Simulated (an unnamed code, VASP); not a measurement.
# Al2O3 in two plane-wave programs

Wanted: the spread between two codes on one cell, functional and k mesh.

Calculated with the unnamed code; plane waves, with VASP 6.6.1 beside it; single point at HSE06 and single point at PBE-EpsX.

### 1. Starting point

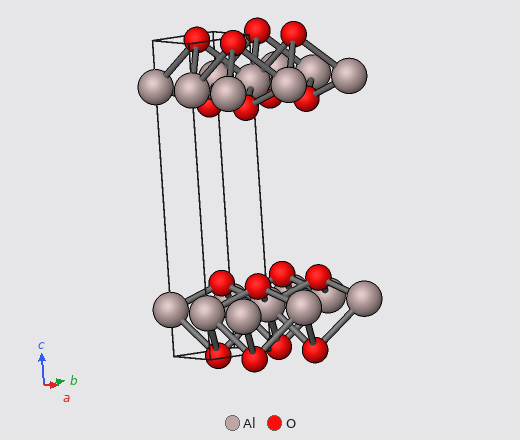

The cell as given, slightly off an axis (aluminium light grey, oxygen red). 2×2×1 cells are drawn. Some periodic images of atoms are drawn too.

### 2. VASP: single point, HSE06

A single point gives forces, pressure and levels at one fixed geometry, so differences don't come from the geometry; what else differs is listed under the comparison.

Lines of VASP's logs that name or quote its potential files are left out.

File INCAR:

```
SYSTEM = Al2O3
PREC = Accurate
ENCUT = 420
EDIFF = 1E-08
NELM = 100
ISMEAR = 0
SIGMA = 0.01
LREAL = .FALSE.
ALGO = Normal
LHFCALC = .TRUE.
AEXX = 0.25
GGA = PE
HFSCREEN = 0.2
LASPH = .TRUE.
NBANDS = 18
PRECFOCK = Fast
LORBIT = 11
LWAVE = .TRUE.
LCHARG = .FALSE.
KPAR = 4
```

File POSCAR:

```
Al2O3
1.0
    2.8843249483      0.0000000000      0.0000000000
   -1.4421624742      2.4978986780      0.0000000000
    0.0000000000      0.0000000000      9.3367544600
Al O
2 3
Direct
    0.0000000000      0.0000000000      0.8527330855
    0.0000000000      0.0000000000      0.1472669145
    0.3333333333      0.6666666667      0.7831730848
    0.6666666667      0.3333333333      0.0000000000
    0.3333333333      0.6666666667      0.2168269152
```

File KPOINTS:

```
Automatic mesh
0
Gamma
6 6 2
0 0 0
```

Potentials, in the order of the species: Al and O (PBE family, release 64).

On the command line:

```bash
$ mpirun -np 4 vasp_std
```

Numbers of over 12 decimals in the logs are rounded to 6 here.

Log:

```text
[banner, memory and clock lines left out]
running    4 mpi-ranks, on    1 nodes
 distrk:  each k-point on    1 cores,    4 groups
 distr:  one band on    1 cores,    1 groups

 POSCAR found type information on POSCAR AlO
 POSCAR found :  2 types and       5 ions
 LDA part: xc-table for (Slater+PW92), standard interpolation
 found WAVECAR, reading the header
 POSCAR, INCAR and KPOINTS ok, starting setup
 FFT: planning ... GRIDC
 FFT: planning ... GRID_SOFT
 FFT: planning ... GRID
 reading WAVECAR
 the WAVECAR file was read successfully
 initial charge from wavefunction
 entering main loop
       N       E                     dE             d eps       ncg     rms          rms(c)
DAV:   1    -0.441067038178E+02   -0.44107E+02   -0.20584E+00   650   0.113E+01    0.102E+01
DAV:   2    -0.440981778713E+02    0.85259E-02   -0.11509E-01   600   0.276E+00    0.802E+00
DAV:   3    -0.440902391543E+02    0.79387E-02   -0.34528E-02   672   0.129E+00    0.553E+00
DAV:   4    -0.440900245338E+02    0.21462E-03   -0.19988E-03   634   0.303E-01    0.341E+00
DAV:   5    -0.440894351020E+02    0.58943E-03   -0.33023E-04   626   0.167E-01    0.203E+00
DAV:   6    -0.440892708577E+02    0.16424E-03   -0.14043E-04   626   0.108E-01    0.118E+00
DAV:   7    -0.440892134616E+02    0.57396E-04   -0.15988E-05   654   0.384E-02    0.685E-01
DAV:   8    -0.440891913979E+02    0.22064E-04   -0.75037E-06   646   0.211E-02    0.395E-01
DAV:   9    -0.440891833335E+02    0.80644E-05   -0.28100E-06   654   0.131E-02    0.227E-01
DAV:  10    -0.440891800054E+02    0.33280E-05   -0.10762E-06   632   0.893E-03    0.130E-01
DAV:  11    -0.440891784225E+02    0.15830E-05   -0.56126E-07   656   0.651E-03    0.744E-02
DAV:  12    -0.440891776297E+02    0.79282E-06   -0.29156E-07   624   0.449E-03    0.422E-02
DAV:  13    -0.440891771595E+02    0.47020E-06   -0.15682E-07   640   0.313E-03    0.238E-02
DAV:  14    -0.440891768625E+02    0.29696E-06   -0.89750E-08   616   0.231E-03    0.134E-02
DAV:  15    -0.440891766792E+02    0.18330E-06   -0.53245E-08   632   0.176E-03    0.754E-03
DAV:  16    -0.440891765602E+02    0.11897E-06   -0.32228E-08   560   0.137E-03    0.431E-03
DAV:  17    -0.440891764811E+02    0.79150E-07   -0.20632E-08   528   0.109E-03    0.244E-03
DAV:  18    -0.440891764287E+02    0.52410E-07   -0.12912E-08   488   0.860E-04    0.137E-03
DAV:  19    -0.440891763936E+02    0.35052E-07   -0.79729E-09   512   0.671E-04    0.762E-04
DAV:  20    -0.440891763698E+02    0.23781E-07   -0.49236E-09   480   0.525E-04    0.434E-04
DAV:  21    -0.440891763538E+02    0.16045E-07   -0.31217E-09   508   0.418E-04    0.262E-04
DAV:  22    -0.440891763429E+02    0.10943E-07   -0.19717E-09   476   0.332E-04    0.176E-04
DAV:  23    -0.440891763354E+02    0.74665E-08   -0.12520E-09   482   0.265E-04
   1 F= -.44089176E+02 E0= -.44089176E+02  d E =-.449662E-20
 writing wavefunctions
```

Parts of OUTCAR (step 2):

```text
ion  position               nearest neighbor table
   1  0.000  0.000  0.853-   3 1.79   3 1.79   3 1.79   4 2.16   4 2.16   4 2.16   2 2.75
   2  0.000  0.000  0.147-   5 1.79   5 1.79   5 1.79   4 2.16   4 2.16   4 2.16   1 2.75
   3  0.333  0.667  0.783-   1 1.79   1 1.79   1 1.79
   4  0.667  0.333  0.000-   1 2.16   2 2.16   1 2.16   2 2.16   1 2.16   2 2.16
   5  0.333  0.667  0.217-   2 1.79   2 1.79   2 1.79

  LATTYP: Found a hexagonal cell.
 ALAT       =     2.8843249483
 C/A-ratio  =     3.2370674689

 Subroutine GETGRP returns: Found 12 space group operations
 (whereof 12 operations were pure point group operations)

The static configuration has the point symmetry D_3h.

 Found     14 irreducible k-points:

   k-points           NKPTS =     14   k-points in BZ     NKDIM =     72   number of bands    NBANDS=     18

   dimension x,y,z NGX =    20 NGY =   20 NGZ =   64
   dimension x,y,z NGXF=    40 NGYF=   40 NGZF=  128

   ENCUT  =  420.0 eV  30.87 Ry    5.56 a.u.   4.82  4.82 15.60*2*pi/ulx,y,z

   NELECT =      24.0000    total number of electrons

 k-points in reciprocal lattice and weights: Automatic mesh
   0.00000000  0.00000000  0.00000000       0.014
   0.16666667  0.00000000  0.00000000       0.083
   0.33333333 -0.00000000  0.00000000       0.083
   0.50000000  0.00000000  0.00000000       0.042
   0.16666667  0.16666667  0.00000000       0.083
   0.33333333  0.16666667  0.00000000       0.167
   0.33333333  0.33333333  0.00000000       0.028
   0.00000000  0.00000000  0.50000000       0.014
   0.16666667  0.00000000  0.50000000       0.083
[...]
0.33333333  0.16666667  0.50000000       0.167
   0.33333333  0.33333333  0.50000000       0.028

  exchange ACFDT corr.  =         0.00000000  see jH, gK, PRB 81, 115126

 average (electrostatic) potential at core
       1 -73.0177       2 -73.0177       3 -65.8860       4 -66.6431       5 -65.8860

 E-fermi :  -0.2872

 k-point     1 :       0.0000    0.0000    0.0000
  band No.  band energies     occupation
    ...
      8      -1.7897      2.00000
      9      -1.7897      2.00000
     10      -0.9562      2.00000
     11      -0.9562      2.00000
     12      -0.5951      2.00000
     13       6.2227      0.00000
     14       8.6299      0.00000
     15       9.3876      0.00000
     16      10.4550      0.00000
     17      14.4230      0.00000
    ...

 k-point     2 :       0.1667    0.0000    0.0000
  band No.  band energies     occupation
    ...
      8      -2.4001      2.00000
      9      -1.9982      2.00000
     10      -1.4534      2.00000
     11      -1.0478      2.00000
     12      -0.3498      2.00000
     13       7.6175      0.00000
     14       9.2538      0.00000
     15      10.2396      0.00000
     16      11.4366      0.00000
     17      14.3484      0.00000
    ...

 k-point     3 :       0.3333   -0.0000    0.0000
  band No.  band energies     occupation
    ...
      8      -2.9658      2.00000
      9      -2.3838      2.00000
     10      -1.2938      2.00000
     11      -1.2236      2.00000
     12      -0.7058      2.00000
     13       9.2073      0.00000
     14      10.4495      0.00000
     15      10.9484      0.00000
     16      11.9246      0.00000
     17      13.3227      0.00000
    ...

  energy-cutoff  :      420.00
  volume of cell :       67.27
      direct lattice vectors                 reciprocal lattice vectors
     2.884324948  0.000000000  0.000000000     0.346701574  0.200168247  0.000000000
    -1.442162474  2.497898678  0.000000000     0.000000000  0.400336494  0.000000000
     0.000000000  0.000000000  9.336754460     0.000000000  0.000000000  0.107103598

 POSITION                                       TOTAL-FORCE (eV/Angst)
 -----------------------------------------------------------------------------------
      0.00000      0.00000      7.96176        -0.000000      0.000000     -0.126325
      0.00000      0.00000      1.37500        -0.000000      0.000000      0.126325
     -0.00000      1.66527      7.31229         0.000000     -0.000000     -0.063735
      1.44216      0.83263      0.00000         0.000000     -0.000000      0.000000
     -0.00000      1.66527      2.02446         0.000000     -0.000000      0.063735
 -----------------------------------------------------------------------------------
    total drift:                                0.000001     -0.000002     -0.000001

  FREE ENERGIE OF THE ION-ELECTRON SYSTEM (eV)
  ---------------------------------------------------
  free  energy   TOTEN  =       -44.0891763354 eV

  energy  without entropy=      -44.0891763354  energy(sigma->0) =      -44.08917634

 total charge
# of ion       s       p       d       tot
------------------------------------------
    1        0.367   0.415   0.000   0.782
    2        0.367   0.415   0.000   0.782
    3        1.575   3.682   0.000   5.257
    4        1.574   3.548   0.000   5.122
    5        1.575   3.682   0.000   5.257
--------------------------------------------------
tot          5.458  11.742   0.000  17.200

[... 3 further parts left out ...]
```

### 3. The unnamed code: single point, HSE06

The unnamed code runs on its default PAW (the set named soft_2) files.

The same cell, functional, mesh and smearing now go to the unnamed code, which takes its cutoff from its data sets.

File input.yaml:

```yaml
crystal:
  lattice:
    - [2.8843249483, 0.0, 0.0]
    - [-1.4421624742, 2.497898678, 0.0]
    - [0.0, 0.0, 9.33675446]
  atoms:
    - { symbol: Al, position: [0.0, 0.0, 0.8527330855] }
    - { symbol: Al, position: [0.0, 0.0, 0.1472669145] }
    - { symbol: O, position: [0.3333333333, 0.6666666667, 0.7831730848] }
    - { symbol: O, position: [0.6666666667, 0.3333333333, 0.0] }
    - { symbol: O, position: [0.3333333333, 0.6666666667, 0.2168269152] }
hamiltonian:
  xc: { exchange: pbe, correlation: pbe, exx: { coeff: 0.25, omega: 0.2 } }
  pseudopotentials: { kind: paw }
kpoints:
  mp_grid: { grid: [6, 6, 2] }
scf:
  occupations: { method: gaussian, width: 0.01 }
  n_extra_bands: 5
output:
  forces: true
  stress: true
  eigenvalues: true
```

On the command line:

```bash
$ dft run input.yaml --threads 4 --pin off --max-ram 9216MiB --backend cpu --events-out ev --progress --plain --runs-dir out
```

Log:

```text
Warning: output.stress: scf.convergence.dr2_threshold = 1e-7 eV (the SCF's general default) is looser than the 5e-10 eV advised for a printed stress (1e-10 eV for each atom of the cell: 5). What an SCF threshold leaves in a stress goes as its square root, and in the free energy as the threshold itself, and one threshold admits the most on a small cell: [figures from the program's tests cut] Set scf.convergence.dr2_threshold to 5e-10 eV or tighter. The threshold is an SCF's pass mark: one that does not reach it within its budget of iterations ends unconverged, or closes short of it on a stop that the run arms, and scf.convergence.dr2_threshold's page says what that costs each kind of run
Warning: output.stress: scf.exx.energy_threshold = 1e-6 eV is looser than the 5e-8 eV advised for a stress under a hybrid functional (1e-8 eV for each atom of the cell: 5). Every SCF of the exchange loop can meet its threshold on dr2 while the loop round them stops early: no threshold on dr2 bounds what that leaves in the stress. Set scf.exx.energy_threshold to 5e-8 eV or tighter. The threshold is the loop's pass mark: a loop that does not reach it within its budget of cycles ends unconverged, and scf.exx.energy_threshold's page has the law
scf.n_extra_bands = 5 over 12 filled bands (N_el = 24.0): the run solves 17 bands
Engine: dft, aarch64-unknown-linux-gnu
Pseudopotentials: kind: paw
Pseudopotential: Al, paw, valence charge 3, recommended cutoff 420 eV (normal), Al.paw
Pseudopotential: O, paw, valence charge 6, recommended cutoff 420 eV (normal), O.paw
Functional definition: unnamed
  parameter a_1 = 0.25
  parameter omega_1 = 0.2/angstrom
  exchange = pbe_x + (-a_1)*pbe_x_sr(omega_1) + a_1*exact_x_sr(omega_1)
  correlation = pbe_c
Crystal: 5 atoms, lattice volume = 67.269 Å³
Basis set: ecut = 420 eV, 1315 PW (Γ), exchange–correlation on 40×40×128 points (8 copies of the dense FFT grid, shifted against one another)
Bands: 17, of which v1, the nominal top of the filled ones, is band 12 counted from 1 (11 counted from 0)
Symmetry: 12 space group operations
Space group: P-6m2 (ITA 187), of the structure as read, at distance tolerance 4.1e-5 Å
k-points: 14 of 72 (time reversal used)
Non-local potential: Al, projectors of the file, l = 0: 2, l = 1: 2, l = 2: 1
Non-local potential: O, projectors of the file, l = 0: 2, l = 1: 2, l = 2: 1
PAW form: soft (Blöchl's): semilocal exchange-correlation on the pseudo side does not see the compensation charge
PAW frozen core: Al, regenerated for the run's functional, and the local potential with it (the file was generated under x = pbe(κ = 0.804, μ = 0.219515), c = pbe(β = 0.066725))
PAW frozen core: O, regenerated for the run's functional, and the local potential with it (the file was generated under x = pbe(κ = 0.804, μ = 0.219515), c = pbe(β = 0.066725))
PAW one-centre angular grid: Al, 110 points (default); XC on 64 Gauss nodes
PAW one-centre angular grid: O, 110 points (default); XC on 96 Gauss nodes
Initial density: superposition of atomic densities (neutral atoms: chi_scale 0, normalization atom), corrected by the library's trained network
Initial wavefunctions: pseudopotential atomic-orbital guess
Functional: x = pbe(κ = 0.804, μ = 0.219515), c = pbe(β = 0.066725), warm-up for x = pbe(κ = 0.804, μ = 0.219515) + 0.25 (exact − pbe) at short range (hse, ω = 0.2 Å⁻¹), c = pbe(β = 0.066725)
SCF iter   1: F=—  HF=-2783.772571 eV  |F-HF|=—  |Δ(HF+E_count)|=         —  Δρ=2.85e-3  dr2=1.44e-2  ethr=1.77e-3  ⟨swp⟩=10.6  Hψ=1321  notcnv=0
preconditioner: auto → none  [insulator: Δε(μ)=4.907 eV  Ē_g=16.083 eV  σ=0.010 eV  W_gap=1.00  n_scr=6 (ndim 8)  ℏωp=22.2 eV  f_vac=0.294  D(μ)=0.00/eV (n_scr^D=0)]
SCF iter   2: F=—  HF=-2783.773161 eV  |F-HF|=—  |Δ(HF+E_count)|=   5.91e-4  Δρ=2.91e-3  dr2=5.80e-3  ethr=6.02e-5  ⟨swp⟩=5.4  Hψ=788  notcnv=0  defer=6
iter 3 solved again at ethr=1.86e-6 eV; its pass at ethr=2.41e-5 eV (dr2=4.46e-4 eV) is discarded
SCF iter   3: F=-2783.774416 eV  HF=-2783.772815 eV  |F-HF|=1.60e-3  |Δ(HF+E_count)|=   3.46e-4  Δρ=8.71e-4  dr2=4.49e-4  ethr=1.86e-6  ⟨swp⟩=2.6  Hψ=1142  notcnv=0  defer=1
SCF 1 stopped early in 3 iterations: F = -2783.774416 eV  dr2 = 4.49e-4
  greatest PAW one-centre occupation: 0.862 electrons in one spin orbital (limit 2), on the O atom at site 4 (counted from 0), in its partial waves of l = 0
Initial density: handed on by an earlier stage of this run
Initial wavefunctions: those handed on with the density
Functional: x = pbe(κ = 0.804, μ = 0.219515) + 0.25 (exact − pbe) at short range (hse, ω = 0.2 Å⁻¹), c = pbe(β = 0.066725)
Exchange kernel: α = 0.2500, screened, ω = 0.2000 Å⁻¹, Wigner–Seitz truncation, v(0) = 1120.4884 eV·Å³, q-mesh 6×6×2, nearest image of the exchange supercell L = 17.31 Å, pair-density grid 15×15×45, without the augmentation charges, whose exchange is taken in its separable form by FFT convolution over the k-point mesh (sized by the pseudopotential files, 18×18×64 at the most), smooth part of the exact exchange by density-matrix convolution
Frozen-core exchange: fock
SCF iter   1: F=—  HF=-2784.331850 eV  |F-HF|=—  |Δ(HF+E_count)|=         —  Δρ=6.47e-3  dr2=1.89e-2  ethr=1.87e-5  ⟨swp⟩=6.4  Hψ=1065  notcnv=0
preconditioner: auto → none  [insulator: Δε(μ)=6.642 eV  Ē_g=18.535 eV  σ=0.010 eV  W_gap=1.00  n_scr=6 (ndim 8)  ℏωp=22.2 eV  f_vac=0.292  D(μ)=0.00/eV (n_scr^D=0)]
SCF iter   2: F=—  HF=-2784.326177 eV  |F-HF|=—  |Δ(HF+E_count)|=   5.67e-3  Δρ=3.57e-3  dr2=3.75e-3  ethr=1.87e-5  ⟨swp⟩=5.1  Hψ=760  notcnv=0
SCF iter   3: F=—  HF=-2784.333432 eV  |F-HF|=—  |Δ(HF+E_count)|=   7.26e-3  Δρ=1.49e-3  dr2=1.57e-3  ethr=1.24e-5  ⟨swp⟩=4.9  Hψ=721  notcnv=0  defer=1
SCF iter   4: F=—  HF=-2784.332912 eV  |F-HF|=—  |Δ(HF+E_count)|=   5.20e-4  Δρ=1.65e-4  dr2=2.39e-5  ethr=6.34e-6  ⟨swp⟩=3.6  Hψ=650  notcnv=0  defer=1
SCF iter   5: F=—  HF=-2784.333000 eV  |F-HF|=—  |Δ(HF+E_count)|=   8.72e-5  Δρ=1.63e-4  dr2=1.67e-5  ethr=5.91e-8  ⟨swp⟩=4.2  Hψ=775  notcnv=0
SCF iter   6: F=-2784.332986 eV  HF=-2784.332995 eV  |F-HF|=9.04e-6  |Δ(HF+E_count)|=   4.40e-6  Δρ=1.87e-5  dr2=6.05e-7  ethr=5.91e-8  ⟨swp⟩=3.0  Hψ=502  notcnv=0
SCF 2 stopped early in 6 iterations: F = -2784.332986 eV  dr2 = 6.05e-7
  Residual-converged pass: ⟨swp⟩=4.6  Hψ=735  notcnv=0  max |occ|·‖R‖ = 6.4e-6 eV (tolerance 6.7e-6 eV)  dr2=5.99e-7  dr2_onsite=1.70e-8  max |Δocc| = 0.0e0
  greatest PAW one-centre occupation: 0.865 electrons in one spin orbital (limit 2), on the O atom at site 4 (counted from 0), in its partial waves of l = 0
hybrid outer 1: dexx = +9.015e-3 eV, tail = 1.20e-5 eV
Exchange kernel: α = 0.2500, screened, ω = 0.2000 Å⁻¹, Wigner–Seitz truncation, v(0) = 1120.4884 eV·Å³, q-mesh 6×6×2, nearest image of the exchange supercell L = 17.31 Å, pair-density grid 15×15×45, without the augmentation charges, whose exchange is taken in its separable form by FFT convolution over the k-point mesh (sized by the pseudopotential files, 18×18×64 at the most), smooth part of the exact exchange by density-matrix convolution
Frozen-core exchange: fock
SCF iter   1: F=—  HF=-2784.333022 eV  |F-HF|=—  |Δ(HF+E_count)|=         —  Δρ=4.02e-5  dr2=7.34e-7  ethr=2.50e-7  ⟨swp⟩=5.4  Hψ=590  notcnv=0
preconditioner: auto → none  [insulator: Δε(μ)=6.597 eV  Ē_g=18.476 eV  σ=0.010 eV  W_gap=1.00  n_scr=6 (ndim 8)  ℏωp=22.2 eV  f_vac=0.295  D(μ)=0.00/eV (n_scr^D=0)]
SCF iter   2: F=—  HF=-2784.333022 eV  |F-HF|=—  |Δ(HF+E_count)|=   7.35e-8  Δρ=1.59e-5  dr2=1.13e-7  ethr=2.66e-9  ⟨swp⟩=3.8  Hψ=590  notcnv=0
SCF iter   3: F=—  HF=-2784.333022 eV  |F-HF|=—  |Δ(HF+E_count)|=   9.12e-8  Δρ=1.03e-5  dr2=4.14e-8  ethr=4.09e-10  ⟨swp⟩=3.9  Hψ=532  notcnv=0  defer=8
SCF iter   4: F=—  HF=-2784.333022 eV  |F-HF|=—  |Δ(HF+E_count)|=   7.19e-9  Δρ=4.47e-6  dr2=6.49e-9  ethr=1.65e-10  ⟨swp⟩=3.4  Hψ=525  notcnv=0  defer=3
SCF iter   5: F=-2784.333022 eV  HF=-2784.333022 eV  |F-HF|=1.02e-9  |Δ(HF+E_count)|=   3.76e-9  Δρ=1.55e-6  dr2=1.56e-9  ethr=1.92e-11  ⟨swp⟩=3.4  Hψ=648  notcnv=0  defer=2
SCF 3 converged in 5 iterations: F = -2784.333022 eV  dr2 = 1.56e-9
  Residual-converged pass: ⟨swp⟩=3.2  Hψ=566  notcnv=0  max |occ|·‖R‖ = 7.0e-7 eV (tolerance 7.0e-7 eV)  dr2=1.62e-9  dr2_onsite=8.79e-11  max |Δocc| = 0.0e0
hybrid outer 2: dexx = +1.201e-7 eV, tail = 5.80e-9 eV, Δε = 1.62e-3 eV (about 4.10e-5 eV left of the loop's levels), ΔF = 5.80e-3 eV/Å (tail 6.12e-4)
hybrid SCF converged: 2 outer / 11 inner (+3 warm-up), last move |dexx| = 1.20e-7 eV, tail = 5.80e-9 eV
Stability not checked: this state was not tested for a lower state beside it, because the functional holds exact exchange (a hybrid, or Hartree-Fock), whose exchange loop this test does not read (fock_operator; see scf.lower_state_search)
Free energy (F): -2784.333022 eV
Frozen-core exchange: fock
Harris-Foulkes:  -2784.333022 eV  (|F-HF|=1.02e-9)
Internal energy: -2784.333022 eV  (E = F + TS)
E sigma→0 (E₀):  -2784.333022 eV
Fermi energy:    3.976943 eV
--- Per-component energies (eV) ---
  E_band       = -144.744255
  E_kinetic    = 590.733092
  E_local      = -2706.028279  (includes V_loc(G=0)·N_el)
  E_nonlocal   = 158.528117
  E_hartree    = 1160.075393
  E_xc         = -245.899827
  E_vxc        = -276.898078  (∫ρ·V_xc dr)
  E_exx        = -67.973618  (= α·E_x^exact, valence–valence)
  E_paw        = -1402.965534  (= ΣΔE_a)
  E_vpaw       = -95.290057  (= ΣTr[D̂ρ^β])
  E_aug_tail   = 0.007507  (compensation charges beyond the density's cutoff)
  E_ewald      = -270.640073
  E_core_change = -0.169799  (= ΣΔE_core)
  E_smearing   = -0.000000  (= −TS)
  E_closure    = -0.000002  (closes the sum)
  Σ components = -2784.333022   (vs F -2784.333022, Δ=-4.55e-13)
--- Forces (eV/Å), atoms counted from 1 ---
  atom   1  Al    -0.00000000    -0.00000000    -0.08473459
  atom   2  Al    -0.00000000    -0.00000000     0.08473459
  atom   3  O      0.00000000     0.00000000    -0.07816437
  atom   4  O     -0.00000000    -0.00000000     0.00000000
  atom   5  O      0.00000000     0.00000000     0.07816437
  max |Σ_I F_I| component: 2.04e-16 eV/Å
--- Stress (GPa, compression-positive) ---
       -4.476542       0.000000       0.000000
        0.000000      -4.476542       0.000000
        0.000000       0.000000       1.292504
  P = ⅓ Tr σ = -2.5535 GPa (-25.535 kbar)
--- Band table (eV; the first three rows and the last of 14) ---
  k-point 0: bands = [... 8 lower, -0.7707, 0.0864, 0.0864, 0.4359, 7.2755, 9.6428, 10.4099, 11.4854, ... 1 higher]
  k-point 1: bands = [... 8 lower, -0.7710, 0.0863, 0.0863, 0.3999, 7.4514, 9.1898, 10.4560, 11.9505, ... 1 higher]
  k-point 2: bands = [... 8 lower, -0.9750, -0.4278, -0.0130, 0.6784, 8.6623, 10.2693, 11.2573, 12.4639, ... 1 higher]
  k-point 13: bands = [... 8 lower, -2.3164, -0.6586, -0.6494, 0.6107, 12.4573, 12.5501, 13.7755, 14.8951, ... 1 higher]
```

The job ended after 8.7 s (4 threads of Arm Neoverse V1, shared host; peak memory 0.81 GiB; 30 s of CPU time).

The run ends at a pressure of -2.55 GPa, with forces up to 0.085 eV/Å.

(Continued in part 2 of 2.)

[Lines on the potential files, build, host, timing and source positions are cut from VASP's logs without a mark.]

[Logs are printed without paths, hosts, clocks, repeated set-up lines and the standing remarks that a program may print on its own settings, such as how far it seeks lower states.]

[Hosts, paths, dates, database ids (printed as entryN), source tags and the programs' standing remarks are cut or masked in the printed files.]
